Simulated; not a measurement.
**GeH2S: geometry relaxation**

The run: geometry relaxation of GeH2S. Method and program: RKS PBE0-D4/def2-TZVP.

Figures and captions count atoms from 1; the log counts them from 0 in places.

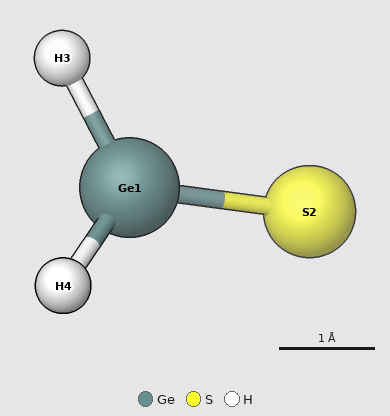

*The starting structure (ball-and-stick view, seen at a tilt; atoms are numbered from 1 in the order of the input). Sticks mark near contacts.*

Bond lengths as drawn: Ge–H 1.54 to 1.55 Å and Ge–S 2.06 Å.

### Input file
```yaml
crystal:
  periodic: [false, false, false]
  atoms:
    - {symbol: Ge, position_ang: [-0.104395, 0.429262, 1.597649]}
    - {symbol: S, position_ang: [1.184591, 2.036462, 1.561894]}
    - {symbol: H, position_ang: [-1.584220, 0.510448, 2.021261]}
    - {symbol: H, position_ang: [0.362884, -1.044483, 1.656408]}
basis:
  gaussian: {orbitals: def2-TZVP}
hamiltonian: {xc: pbe0, dispersion: d4}
relax: {f_tol: 0.005, max_steps: 200}
```

Machine: 8 threads of Intel Xeon, 31 GiB of memory available, shared host.

Launch command:
```bash
dft run in.yaml --threads 8 --pin off --events-out ev --progress --plain --max-ram 19148MiB
```

### Output
```
Functional definition: PBE0
  name "PBE0"
  cite "Adamo & Barone, J. Chem. Phys. 110, 6158 (1999) doi:10.1063/1.478522"
  cite "Perdew, Burke & Ernzerhof, Phys. Rev. Lett. 77, 3865 (1996) doi:10.1103/PhysRevLett.77.3865"
  parent pbe
  parameter a = 0.25
  parameter kappa = 0.804
  parameter beta = 0.06672455060314922
  exchange = (1 - a)*pbe_x(kappa = kappa, mu = beta*pi^2/3) + a*exact_x
  correlation = pbe_c(beta = beta)
760 factors; their error is unknown
mean field evaluation 1: about -67373.2251 eV, gradient 2.7e1 eV
mean field evaluation 2: about -67365.7961 eV, gradient 5.7e1 eV
mean field evaluation 4: about -67374.9487 eV, gradient 2.5e0 eV
mean field evaluation 8: about -67375.2616 eV, gradient 3.8e-2 eV
mean field -67375.26160191 eV, -2475.9951952776 hartree, gradient 3.7e-5 eV, S^2 0.000000; 0 other end points of the search recorded, 0 dependent functions left out
the calculation of the forces begins
reference -67375.26162423 eV, -2475.9951960977 hartree; 25, 25 occupied and 72, 72 virtual orbitals, 760 factors
relax step   1: F+E_penalty+E_count = -67375.31976510 eV  Δ(F+E_penalty+E_count) = +0.000e0 eV  max|allowed force component| = 7.421e-1 eV/Å  Δτ_max = 0.0000 Å  (26 SCF iters, accepted)
these checks for a lower state are left out or cut short: starts, cluster_reference, orbital_swaps, neighbouring_geometries, increment
760 factors; their error is unknown
mean field evaluation 16: about -67374.9227 eV, gradient 8.9e0 eV
mean field -67375.33164586 eV, -2475.9977693452 hartree, gradient 1.9e-5 eV, S^2 0.000000; 0 other end points of the search recorded, 0 dependent functions left out
the calculation of the forces begins
reference -67375.33166784 eV, -2475.9977701532 hartree; 25, 25 occupied and 72, 72 virtual orbitals, 760 factors
relax step   2: F+E_penalty+E_count = -67375.39001509 eV  Δ(F+E_penalty+E_count) = -7.025e-2 eV  max|allowed force component| = 2.438e-1 eV/Å  Δτ_max = 0.1497 Å  (29 SCF iters, accepted)
these checks for a lower state are left out or cut short: starts, cluster_reference, orbital_swaps, neighbouring_geometries, increment
760 factors; their error is unknown
mean field -67375.33986868 eV, -2475.9980715285 hartree, gradient 6.2e-5 eV, S^2 0.000000; 0 other end points of the search recorded, 0 dependent functions left out
the calculation of the forces begins
reference -67375.33989058 eV, -2475.9980723331 hartree; 25, 25 occupied and 72, 72 virtual orbitals, 760 factors
relax step   3: F+E_penalty+E_count = -67375.39824268 eV  Δ(F+E_penalty+E_count) = -8.228e-3 eV  max|allowed force component| = 1.536e-2 eV/Å  Δτ_max = 0.0287 Å  (25 SCF iters, accepted)
these checks for a lower state are left out or cut short: starts, cluster_reference, orbital_swaps, neighbouring_geometries, increment
760 factors; their error is unknown
mean field -67375.33989020 eV, -2475.9980723192 hartree, gradient 3.9e-5 eV, S^2 0.000000; 0 other end points of the search recorded, 0 dependent functions left out
the calculation of the forces begins
reference -67375.33991210 eV, -2475.9980731240 hartree; 25, 25 occupied and 72, 72 virtual orbitals, 760 factors
relax step   4: F+E_penalty+E_count = -67375.39827064 eV  Δ(F+E_penalty+E_count) = -2.796e-5 eV  max|allowed force component| = 3.566e-3 eV/Å  Δτ_max = 0.0020 Å  (20 SCF iters, accepted)
760 factors; their error is unknown
mean field evaluation 32: about -67375.0498 eV, gradient 1.2e-1 eV
```

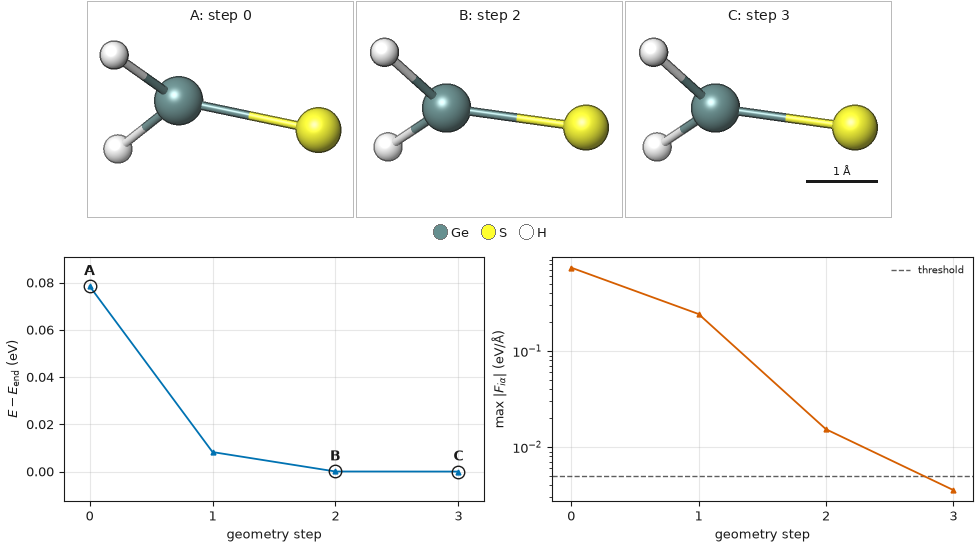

*Frames of the relaxation (ball-and-stick view, seen at a tilt) above the curves, on which the letters mark them (the first geometry is step 0 here and step 1 in the log).*

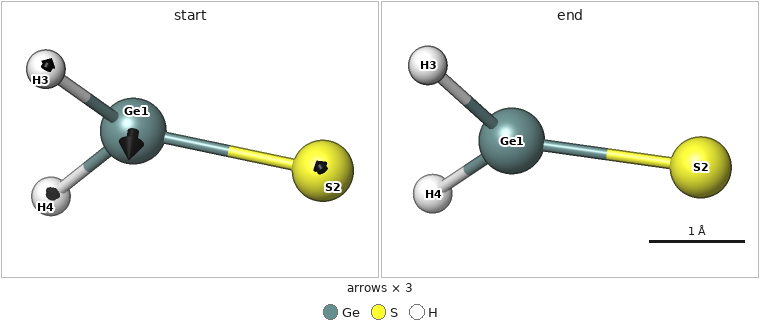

*Before (left) and after (right) the relaxation, at one scale (ball-and-stick view, seen at a tilt). The black arrows give the displacements, magnified 3 times.*

Over 3 geometry steps the energy falls by 0.079 eV. The largest force component goes from 0.74 to 0.0036 eV/Å. The atom that moves furthest after the best rigid fit is Ge1 (0.12 Å). Largest moves by element: Ge 0.12 Å, S 0.05 Å, H 0.05 Å. Among the contacts that change: Ge1–S2 2.061 → 2.021 Å, Ge1–H4 1.547 → 1.540 Å. (Atoms are counted from 1 in the order of the input.)

```
mean field -67375.33989020 eV, -2475.9980723192 hartree, gradient 3.9e-5 eV, S^2 0.000000; 1 other end points of the search recorded, 0 dependent functions left out
the calculation of the forces begins
reference -67375.33991210 eV, -2475.9980731240 hartree; 25, 25 occupied and 72, 72 virtual orbitals, 760 factors
Total energy: -67375.39829254 eV, -2476.0002185655 hartree
Atom 0 at    -0.077746     0.428473     1.715497 Å, force    -0.001977    -0.003566     0.001480 eV/Å
Atom 1 at     1.158616     2.015895     1.529659 Å, force     0.001011     0.001453    -0.000512 eV/Å
Atom 2 at    -1.591340     0.528678     1.979738 Å, force     0.001359     0.000215    -0.000651 eV/Å
Atom 3 at     0.369330    -1.041357     1.612318 Å, force    -0.000393     0.001898    -0.000318 eV/Å
Dipole moment:    -0.382574    -0.491176     0.057466 e Å
```

### Trajectory as extended XYZ (Å, eV, eV/Å), 4 frames, from step=1 to step=4
```
4
Properties=species:S:1:pos:R:3:forces:R:3 step=1 energy=-67375.31976
Ge   -0.1044    0.4293    1.5976    0.7086   0.5651   0.6768
S     1.1846    2.0365    1.5619   -0.6485  -0.7421  -0.1812
H    -1.5842    0.5104    2.0213   -0.0460   0.0777  -0.2404
H     0.3629   -1.0445    1.6564   -0.0141   0.0993  -0.2552
4
Properties=species:S:1:pos:R:3:forces:R:3 step=2 energy=-67375.39001
Ge   -0.0741    0.4258    1.7442   -0.2011  -0.2228  -0.1514
S     1.1529    2.0117    1.5218    0.0770   0.0833   0.0390
H    -1.6067    0.5461    1.9724    0.2438  -0.0812   0.0219
H     0.3867   -1.0520    1.5988   -0.1197   0.2206   0.0904
4
Properties=species:S:1:pos:R:3:forces:R:3 step=3 energy=-67375.39824
Ge   -0.0769    0.4295    1.7159   -0.0087  -0.0154  -0.0005
S     1.1593    2.0170    1.5294   -0.0008  -0.0016   0.0006
H    -1.5909    0.5269    1.9795    0.0029   0.0083   0.0003
H     0.3674   -1.0416    1.6125    0.0066   0.0086  -0.0004
4
Properties=species:S:1:pos:R:3:forces:R:3 step=4 energy=-67375.39827
Ge   -0.0777    0.4285    1.7155   -0.0020  -0.0036   0.0015
S     1.1586    2.0159    1.5297    0.0010   0.0015  -0.0005
H    -1.5913    0.5287    1.9797    0.0014   0.0002  -0.0007
H     0.3693   -1.0414    1.6123   -0.0004   0.0019  -0.0003
```

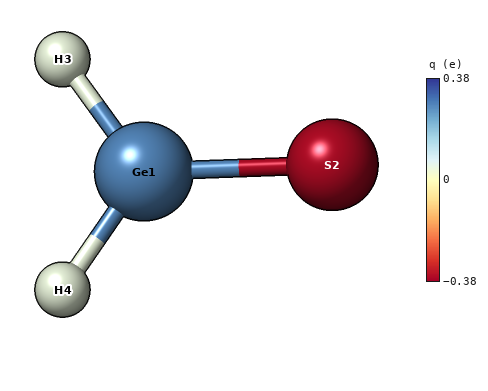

*Mulliken charges, as the colour of each atom (ball-and-stick view, seen at an oblique angle; atoms are numbered from 1 in the order of the input; Mulliken charges depend strongly on the basis).*

By element: Ge +0.27, S −0.36 and H +0.04 e.

### Summary

- outcome: converged
- total energy: −67375.3983 eV
- mean-field energy: −67375.3399 eV
- dispersion energy: −0.0584 eV
- SCF solution under orbital rotations: stable
- largest force (length of the vector) at the end: 0.004 eV/Å
- dipole moment: 3.00 D
- wall time: 1.2 s (CPU time 6.7 s)
- peak memory: 0.49 GiB
